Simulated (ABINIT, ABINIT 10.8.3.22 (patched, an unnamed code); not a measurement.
# How the form of the self-energy moves the gap of NaH (Fm-3m)

Aim: compare treatments of exchange, screening and correlation for the gap of NaH (Fm-3m).

Method: PBE and many-body steps on it, plane waves, in ABINIT 10.8.3.22 (patched build).

## Step 1: The starting structure

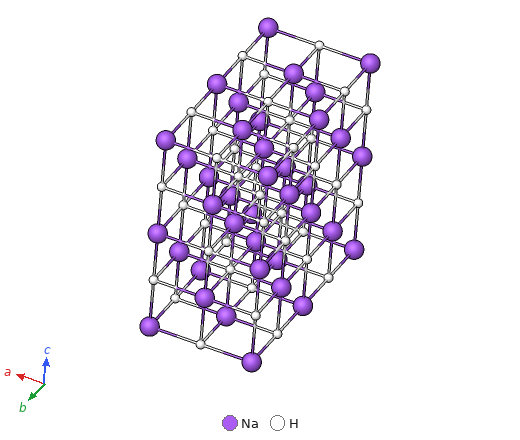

Start, viewed from a free direction; sodium purple, hydrogen white. 1×2×2 cells are drawn. This picture shows the conventional cell, with its axes. Some periodic images of atoms are drawn too.

As a file:

```cif
data_structure
_symmetry_space_group_name_H-M 'Fm-3m'
_symmetry_Int_Tables_number 225
_cell_length_a 4.7728
_cell_length_b 4.7728
_cell_length_c 4.7728
_cell_angle_alpha 90.000
_cell_angle_beta 90.000
_cell_angle_gamma 90.000
_cell_volume 108.73
loop_
_atom_site_label
_atom_site_type_symbol
_atom_site_symmetry_multiplicity
_atom_site_Wyckoff_symbol
_atom_site_fract_x
_atom_site_fract_y
_atom_site_fract_z
_atom_site_occupancy
Na1 Na 4 a 0.00000 0.00000 0.00000 1
H1 H 4 b 0.50000 0.00000 0.00000 1
```

The cell and positions are those that the Materials Project relaxed with its own functionals (PBE, PBE+U or r2SCAN), kept fixed.

## Step 2: Empty states on the mesh, 4×4×4 mesh, 94 bands

This step: ABINIT 10.8.3.22 (patched build); DFT, PBE, plane waves, norm-conserving pseudopotentials.

The sums over transitions need many empty states on a uniform mesh; this step solves for them.

run.abi reads:

```
acell 3*1.0 Angstrom
rprim 
  -0.000000000000 2.386421665200 2.386421665200
  2.386421665200 -0.000000000000 2.386421665200
  2.386421665200 2.386421665200 -0.000000000000
ntypat 2
znucl 11 1
natom 2
typat 1 2
xred 
  0.000000000000 0.000000000000 0.000000000000
  0.500000000000 0.500000000000 0.500000000000
pp_dirpath "pseudos"
pseudos "Na.upf, H.upf"
ecut 38
ngkpt 4 4 4
nshiftk 1
shiftk 0 0 0
kptopt 1
chksymbreak 0
iscf -2
irdden 1
istwfk *1
nband 94
nbdbuf 8
tolwfr 1e-09
nstep 60
prtvol 0
indata_prefix "in"
outdata_prefix "out"
tmpdata_prefix "tmp"
```

Command:

```console
$ abinit run.abi > log
```

Numbers of over 12 decimals in the logs are rounded to 6 here.

The log of the run:

```text
.Version 10.8.3.22 of ABINIT. v10.8.2 released Aug 2026.

 Symmetries : space group Fm -3 m (#225); Bravais cF (face-center cubic)
[... echo of the input left out ...]
== DATASET  1 ==================================================================
-   mpi_nproc: 1, omp_nthreads: -1 (-1 if OMP is not activated)

--- !DatasetInfo
iteration_state: {dtset: 1, }
dimensions: {natom: 2, nkpt: 8, mband: 94, nsppol: 1, nspinor: 1, nspden: 1, mpw: 2085, }
cutoff_energies: {ecut:  38.0, pawecutdg:  -1.0, }
[...]
4.21870    4.21870    4.24174    4.24174    4.24174    4.30994    4.34458    4.39814
   4.39814    4.39814    4.41819    4.41819    4.41819    4.45511    4.45511    4.45511
   4.47271    4.47271    4.47312    4.47312    4.47313    4.51260
 prteigrs : prtvol=0 or 1, do not print more k-points.

== END DATASET(S) ==============================================================
================================================================================

 -outvars: echo values of variables after computation  --------
            nband          94
             nkpt           8
          spgroup         225
 [... the other variables as echoed above ...]

 Calculation completed.
```

It took 22 s on 1 MPI rank of Arm Neoverse V2, shared host; peak memory 0.08 GiB.

This step gave:

| Quantity | Value |
| --- | --- |
| gap | 3.829 eV |
| k of the valence top | -0.25, 0.5, 0.25 |
| k of the conduction bottom | 0.5, 0, 0 |
| least direct gap | 4.708 eV |
| k points computed | 8 |
| lowest point of the top converged band, above the valence top | 110.5533 eV |

On this mesh the gap is 3.829 eV.

The density comes from a self-consistent run that is not shown.

## Step 3: Screening, 4×4×4 mesh, 38 bands, screening to 141.5 eV

The RPA dielectric matrix is built and inverted for each q.

This step: RPA screening on PBE, plane waves, norm-conserving pseudopotentials.

run.abi: that of step 2 with these lines changed.

```diff
@@ -20,10 +20,11 @@
 chksymbreak 0
-iscf -2
-irdden 1
 istwfk *1
-nband 94
-nbdbuf 8
-tolwfr 1e-09
-nstep 60
-prtvol 0
+occopt 1
+irdwfk 1
+optdriver 3
+nband 38
+ecuteps 5.2
+inclvkb 2
+awtr 1
+symchi 1
 indata_prefix "in"
```

Command:

```console
$ abinit run.abi > log
```

The log of the run:

```text
.Version 10.8.3.22 of ABINIT. v10.8.2 released Aug 2026.

 Symmetries : space group Fm -3 m (#225); Bravais cF (face-center cubic)
[... echo of the input left out ...]
== DATASET  1 ==================================================================
-   mpi_nproc: 1, omp_nthreads: -1 (-1 if OMP is not activated)

--- !DatasetInfo
iteration_state: {dtset: 1, }
dimensions: {natom: 2, nkpt: 8, mband: 38, nsppol: 1, nspinor: 1, nspden: 1, mpw: 2085, }
cutoff_energies: {ecut:  38.0, pawecutdg:  -1.0, }
electrons: {nelect:   1.00000000E+01, charge:   0.00000000E+00, occopt:   1.00000000E+00, tsmear:   1.00000000E-02, }

 SCREENING: Calculation of the susceptibility and dielectric matrices

 Based on a program developped by R.W. Godby, V. Olevano, G. Onida, and L. Reining.
 Incorporated in ABINIT by V. Olevano, G.-M. Rignanese, and M. Torrent.
.Using double precision arithmetic ; gwpc =  8

[... cell and pseudopotentials left out ...]
--------------------------------------------------------------------------------

 ==== K-mesh for the wavefunctions ====
 Number of points in the irreducible wedge :     8
[... list of points left out ...]
 Together with 48 symmetry operations and time-reversal symmetry
 yields    64 points in the full Brillouin Zone.

 ==== Q-mesh for the screening function ====
 Number of points in the irreducible wedge :     8
[... list of points left out ...]
 Together with 48 symmetry operations and time-reversal symmetry
 yields    64 points in the full Brillouin Zone.

 setmesh: FFT mesh size selected  =    24x   24x   24
          total number of points  =        13824

 vcoul_init : cutoff-mode = AUXILIARY_FUNCTION
 q-points for optical limit:   1
     1)      0.000010    0.000020    0.000030

- screening: taking advantage of time-reversal symmetry
- Maximum band index for partially occupied states nbvw = 5
- Remaining bands to be divided among processors   nbcw = 33
- Number of bands treated by each node ~33

 Number of electrons calculated from density =   10.0000; Expected =   10.0000
 average of density, n =  0.054517
 r_s =    1.6360
 omega_plasma =   22.5228 [eV]

 calculating chi0 at frequencies [eV] :
  1    0.000000E+00    0.000000E+00
  2    0.000000E+00    2.252276E+01

--------------------------------------------------------------------------------
  q-point number  1        q = ( 0.000000, 0.000000, 0.000000) [r.l.u.]
--------------------------------------------------------------------------------
[... chi0 elements left out ...]
 For q-point:  0.000010 0.000020 0.000030
  dielectric constant =   2.8837
  dielectric constant without local fields =   3.1909

  Average fulfillment of the sum rule on Im[epsilon] for q-point    1 :     41.17  [%]
[... wings left out ...]
  q-point number  2        q = ( 0.250000, 0.000000, 0.000000) [r.l.u.]
--------------------------------------------------------------------------------
[... chi0 elements left out ...]
  Average fulfillment of the sum rule on Im[epsilon] for q-point    2 :     53.72  [%]

 [... 6 further q-points ...]
```

Elapsed: 5.7 s, on 1 MPI rank; peak memory 0.14 GiB.

Numbers from this step:

| Item | Value |
| --- | --- |
| ε∞ with local fields, on this mesh, along the program's q direction | 2.884 |
| the same without local fields | 3.191 |
| plasma frequency | 22.52 eV |
| plane waves in the screening matrix | 113 |

Local fields lower ε∞ by 10 %. On a Γ-centred mesh this coarse the value itself is usually too large, while a short band sum pulls it down.

## Step 4: G0W0, Godby-Needs plasmon pole

The self-energy is evaluated for the states that the input lists, and the levels follow from it, in one-shot runs by the linearised quasiparticle equation.

This step: G0W0 on PBE, plane waves, norm-conserving pseudopotentials.

run.abi: that of step 3 with these lines changed.

```diff
@@ -23,8 +23,19 @@
 irdwfk 1
-optdriver 3
+optdriver 4
 nband 38
+gwcalctyp 0
+ecutsigx 38
+symsigma 1
+nkptgw 3
+kptgw 
+  -0.2500000000 0.5000000000 0.2500000000
+  0.5000000000 0.0000000000 0.0000000000
+  0.0000000000 0.0000000000 0.0000000000
+bdgw 
+  4 7
+  3 7
+  2 9
 ecuteps 5.2
-inclvkb 2
-awtr 1
-symchi 1
+irdscr 1
+ppmodel 1
 indata_prefix "in"
```

Command:

```console
$ abinit run.abi > log
```

The log of the run:

```text
.Version 10.8.3.22 of ABINIT. v10.8.2 released Aug 2026.

 Symmetries : space group Fm -3 m (#225); Bravais cF (face-center cubic)
[... echo of the input left out ...]
== DATASET  1 ==================================================================
-   mpi_nproc: 1, omp_nthreads: -1 (-1 if OMP is not activated)

--- !DatasetInfo
iteration_state: {dtset: 1, }
dimensions: {natom: 2, nkpt: 8, mband: 38, nsppol: 1, nspinor: 1, nspden: 1, mpw: 2085, }
cutoff_energies: {ecut:  38.0, pawecutdg:  -1.0, }
electrons: {nelect:   1.00000000E+01, charge:   0.00000000E+00, occopt:   1.00000000E+00, tsmear:   1.00000000E-02, }

 SIGMA: Calculation of the GW corrections

 Based on a program developped by R.W. Godby, V. Olevano, G. Onida, and L. Reining.
 Incorporated in ABINIT by V. Olevano, G.-M. Rignanese, and M. Torrent.
.Using double precision arithmetic ; gwpc =  8

[... cell and pseudopotentials left out ...]
--------------------------------------------------------------------------------

 ==== K-mesh for the wavefunctions ====
 Number of points in the irreducible wedge :     8
[... list of points left out ...]
 Together with 48 symmetry operations and time-reversal symmetry
 yields    64 points in the full Brillouin Zone.

 ==== Q-mesh for screening function ====
 Number of points in the irreducible wedge :     8
[... list of points left out ...]
 Together with 48 symmetry operations and time-reversal symmetry
 yields    64 points in the full Brillouin Zone.

 vcoul_init : cutoff-mode = AUXILIARY_FUNCTION
 q-points for optical limit:   1
     1)      0.000010    0.000020    0.000030
 setmesh: FFT mesh size selected  =    36x   36x   36
          total number of points  =        46656

 Number of electrons calculated from density =   10.0000; Expected =   10.0000
 average of density, n =  0.054517
 r_s =    1.6360
 omega_plasma =   22.5228 [eV]

 === KS Band Gaps ===
  >>>> For spin  1
   Minimum direct gap =   4.7080 [eV], located at k-point      :   0.5000  0.0000  0.0000
   Fundamental gap    =   3.8291 [eV], Top of valence bands at :  -0.2500  0.5000  0.2500
                                       Bottom of conduction at :   0.5000  0.0000  0.0000
 SIGMA fundamental parameters:
 PLASMON POLE MODEL  1
 number of plane-waves for SigmaX                 2085
 number of plane-waves for SigmaC and W            113
 number of plane-waves for wavefunctions          2085
 number of bands                                    38
 number of independent spin polarizations            1
 number of spinorial components                      1
 number of k-points in IBZ                           8
 number of q-points in IBZ                           8
 number of symmetry operations                      48
 number of k-points in BZ                           64
 number of q-points in BZ                           64
 number of frequencies for dSigma/dE                 9
 frequency step for dSigma/dE [eV]                0.25
 number of omega for Sigma on real axis              0
 max omega for Sigma on real axis  [eV]           0.00
 zcut for avoiding poles [eV]                     0.10

 EPSILON^-1 parameters (SCR file):
 dimension of the eps^-1 matrix on file            113
 dimension of the eps^-1 matrix used               113
 number of plane-waves for wavefunctions          2085
 number of bands                                    38
 number of q-points in IBZ                           8
 number of frequencies                               2
 number of real frequencies                          1
 number of imag frequencies                          1

 matrix elements of self-energy operator (all in [eV])

 Perturbative Calculation

--- !SelfEnergy_ee
iteration_state: {dtset: 1, }
kpoint     : [  -0.250,    0.500,    0.250, ]
spin       : 1
KS_gap     :    6.132
QP_gap     :    8.403
Delta_QP_KS:    2.271
data: !SigmaeeData |
     Band     E0 <VxcDFT>   SigX SigC(E0)      Z dSigC/dE  Sig(E)    E-E0       E
        4 -22.617 -29.035 -40.946   5.739   0.800  -0.250 -33.973  -4.938 -27.555
        5  -0.504 -10.693 -14.267   1.724   0.770  -0.299 -12.117  -1.424  -1.928
        6   5.628  -7.523  -3.223  -3.268   0.820  -0.219  -6.676   0.847   6.475
        7   5.628  -7.523  -3.223  -3.268   0.820  -0.219  -6.676   0.847   6.475

--- !SelfEnergy_ee
iteration_state: {dtset: 1, }
kpoint     : [   0.500,    0.000,    0.000, ]
spin       : 1
KS_gap     :    4.708
QP_gap     :    6.955
Delta_QP_KS:    2.247
data: !SigmaeeData |
     Band     E0 <VxcDFT>   SigX SigC(E0)      Z dSigC/dE  Sig(E)    E-E0       E
        3 -22.592 -29.105 -41.016   5.758   0.799  -0.252 -34.021  -4.917 -27.508
        4 -22.592 -29.105 -41.016   5.758   0.799  -0.252 -34.021  -4.917 -27.508
[...]
--- !SelfEnergy_ee
iteration_state: {dtset: 1, }
kpoint     : [   0.000,    0.000,    0.000, ]
spin       : 1
KS_gap     :   14.468
QP_gap     :   17.398
Delta_QP_KS:    2.931
data: !SigmaeeData |
     Band     E0 <VxcDFT>   SigX SigC(E0)      Z dSigC/dE  Sig(E)    E-E0       E
[...]
7  15.444  -6.474  -1.257  -4.427   0.889  -0.124  -5.771   0.702  16.147
        8  15.444  -6.474  -1.257  -4.427   0.889  -0.124  -5.771   0.702  16.147
        9  15.444  -6.474  -1.257  -4.427   0.889  -0.124  -5.771   0.702  16.147

== END DATASET(S) ==============================================================
================================================================================

 -outvars: echo values of variables after computation  --------
           etotal      0.0000000000E+00
            nband          38
             nkpt           8
          spgroup         225
 [... the other variables as echoed above ...]

 Calculation completed.
```

The job ended after 5.8 s (1 MPI rank; peak memory 0.15 GiB).

Numbers from this step:

```yaml
g0w0_gap_on_the_points_computed: 5.996 eV
starting_gap_on_the_mesh: 3.829 eV
k_of_the_valence_top: -0.25, 0.5, 0.25
k_of_the_conduction_bottom: 0.5, 0, 0
z_at_the_valence_top: 0.77
z_at_the_conduction_bottom: 0.83
least_direct_g0w0_gap_on_the_computed_points: 6.955 eV
```

The gap on the mesh goes from 3.83 eV to 6.00 eV, a correction of +2.17 eV.

## Step 5: G0W0, Hybertsen-Louie plasmon pole

run.abi: that of step 4 with these lines changed.

```diff
@@ -39,3 +39,3 @@
 irdscr 1
-ppmodel 1
+ppmodel 2
 indata_prefix "in"
```

Command:

```console
$ abinit run.abi > log
```

The log of the run:

```text
.Version 10.8.3.22 of ABINIT. v10.8.2 released Aug 2026.

 Symmetries : space group Fm -3 m (#225); Bravais cF (face-center cubic)
[... echo of the input left out ...]
== DATASET  1 ==================================================================
-   mpi_nproc: 1, omp_nthreads: -1 (-1 if OMP is not activated)

--- !DatasetInfo
iteration_state: {dtset: 1, }
dimensions: {natom: 2, nkpt: 8, mband: 38, nsppol: 1, nspinor: 1, nspden: 1, mpw: 2085, }
cutoff_energies: {ecut:  38.0, pawecutdg:  -1.0, }
electrons: {nelect:   1.00000000E+01, charge:   0.00000000E+00, occopt:   1.00000000E+00, tsmear:   1.00000000E-02, }

 SIGMA: Calculation of the GW corrections

 Based on a program developped by R.W. Godby, V. Olevano, G. Onida, and L. Reining.
 Incorporated in ABINIT by V. Olevano, G.-M. Rignanese, and M. Torrent.
.Using double precision arithmetic ; gwpc =  8

[... cell and pseudopotentials left out ...]
--------------------------------------------------------------------------------

 ==== K-mesh for the wavefunctions ====
 Number of points in the irreducible wedge :     8
[... list of points left out ...]
 Together with 48 symmetry operations and time-reversal symmetry
 yields    64 points in the full Brillouin Zone.

 ==== Q-mesh for screening function ====
 Number of points in the irreducible wedge :     8
[... list of points left out ...]
 Together with 48 symmetry operations and time-reversal symmetry
 yields    64 points in the full Brillouin Zone.

 vcoul_init : cutoff-mode = AUXILIARY_FUNCTION
 q-points for optical limit:   1
     1)      0.000010    0.000020    0.000030
 setmesh: FFT mesh size selected  =    36x   36x   36
          total number of points  =        46656

 Number of electrons calculated from density =   10.0000; Expected =   10.0000
[...]
number of plane-waves for wavefunctions          2085
 number of bands                                    38
 number of q-points in IBZ                           8
 number of frequencies                               2
 number of real frequencies                          1
 number of imag frequencies                          1

 matrix elements of self-energy operator (all in [eV])

 Perturbative Calculation

--- !SelfEnergy_ee
iteration_state: {dtset: 1, }
kpoint     : [  -0.250,    0.500,    0.250, ]
spin       : 1
KS_gap     :    6.132
QP_gap     :    8.833
Delta_QP_KS:    2.701
data: !SigmaeeData |
     Band     E0 <VxcDFT>   SigX SigC(E0)      Z dSigC/dE  Sig(E)    E-E0       E
        4 -22.617 -29.035 -40.946   6.224   0.856  -0.168 -33.902  -4.868 -27.484
        5  -0.504 -10.693 -14.267   1.225   0.879  -0.138 -12.757  -2.064  -2.568
        6   5.628  -7.523  -3.223  -3.585   0.891  -0.122  -6.886   0.637   6.266
[...]
--- !SelfEnergy_ee
iteration_state: {dtset: 1, }
kpoint     : [   0.500,    0.000,    0.000, ]
spin       : 1
KS_gap     :    4.708
QP_gap     :    7.297
Delta_QP_KS:    2.589
data: !SigmaeeData |
     Band     E0 <VxcDFT>   SigX SigC(E0)      Z dSigC/dE  Sig(E)    E-E0       E
[...]
--- !SelfEnergy_ee
iteration_state: {dtset: 1, }
kpoint     : [   0.000,    0.000,    0.000, ]
spin       : 1
KS_gap     :   14.468
QP_gap     :   18.491
Delta_QP_KS:    4.024
data: !SigmaeeData |
     Band     E0 <VxcDFT>   SigX SigC(E0)      Z dSigC/dE  Sig(E)    E-E0       E
[...]
8  15.444  -6.474  -1.257  -4.323   0.881  -0.135  -5.686   0.788  16.232
        9  15.444  -6.474  -1.257  -4.323   0.881  -0.135  -5.686   0.788  16.232

== END DATASET(S) ==============================================================
================================================================================

 -outvars: echo values of variables after computation  --------
           etotal      0.0000000000E+00
            nband          38
             nkpt           8
          spgroup         225
 [... the other variables as echoed above ...]

 Calculation completed.
```

The job ended after 5.7 s (1 MPI rank; peak memory 0.15 GiB).

This step gave:

```yaml
g0w0_gap_on_the_points_computed: 6.302 eV
starting_gap_on_the_mesh: 3.829 eV
k_of_the_valence_top: -0.25, 0.5, 0.25
k_of_the_conduction_bottom: 0.5, 0, 0
z_at_the_valence_top: 0.879
z_at_the_conduction_bottom: 0.894
least_direct_g0w0_gap_on_the_computed_points: 7.297 eV
```

Against G0W0 in ABINIT (4×4×4 mesh, 38 bands, screening to 141.5 eV, Godby-Needs plasmon pole), the gap moves by +0.306 eV.

## Step 6: G0W0, von der Linden-Horsch plasmon pole

run.abi: that of step 5 with these lines changed.

```diff
@@ -39,3 +39,3 @@
 irdscr 1
-ppmodel 2
+ppmodel 3
 indata_prefix "in"
```

Command:

```console
$ abinit run.abi > log
```

The log of the run:

```text
.Version 10.8.3.22 of ABINIT. v10.8.2 released Aug 2026.

 Symmetries : space group Fm -3 m (#225); Bravais cF (face-center cubic)
[... echo of the input left out ...]
== DATASET  1 ==================================================================
-   mpi_nproc: 1, omp_nthreads: -1 (-1 if OMP is not activated)

--- !DatasetInfo
iteration_state: {dtset: 1, }
dimensions: {natom: 2, nkpt: 8, mband: 38, nsppol: 1, nspinor: 1, nspden: 1, mpw: 2085, }
cutoff_energies: {ecut:  38.0, pawecutdg:  -1.0, }
[...]
Band     E0 <VxcDFT>   SigX SigC(E0)      Z dSigC/dE  Sig(E)    E-E0       E
[...]
8  15.444  -6.474  -1.257  -4.376   0.877  -0.140  -5.736   0.738  16.182
        9  15.444  -6.474  -1.257  -4.376   0.877  -0.140  -5.736   0.738  16.182

== END DATASET(S) ==============================================================
================================================================================

 -outvars: echo values of variables after computation  --------
           etotal      0.0000000000E+00
            nband          38
             nkpt           8
          spgroup         225
 [... the other variables as echoed above ...]

 Calculation completed.
```

Wall time 3.4 s (1 MPI rank); peak memory 0.15 GiB.

This step gave:

```yaml
g0w0_gap_on_the_points_computed: 6.22 eV
starting_gap_on_the_mesh: 3.829 eV
k_of_the_valence_top: -0.25, 0.5, 0.25
k_of_the_conduction_bottom: 0.5, 0, 0
least_direct_g0w0_gap_on_the_computed_points: 7.236 eV
```

Against G0W0 in ABINIT (4×4×4 mesh, 38 bands, screening to 141.5 eV, Godby-Needs plasmon pole), the gap moves by +0.224 eV.

(Part 1 of 2 ends here.)

[Paths, hosts, dates, memory and timing lines, banners, echoed tables and standing remarks are left out of the program output.]

[Logs are printed without paths, hosts, clocks, repeated set-up lines and the standing remarks that a program may print on its own settings, such as how far it seeks lower states.]

[Runs of the session that timed out or met a known fault of the program may be left out.]

[Hosts, paths, dates, database ids (printed as entryN), source tags and the programs' standing remarks are cut or masked in the printed files.]

[G0W0 gaps are taken among the corrected bands and points alone; a level outside them can change the order at an edge.]

[Where the unnamed code stands beside ABINIT at settings called matched, ABINIT's density can come from a denser mesh and the files from another edition; pairs whose starting gaps differed by over 0.03 eV were left out, so agreement reads better than it is.]
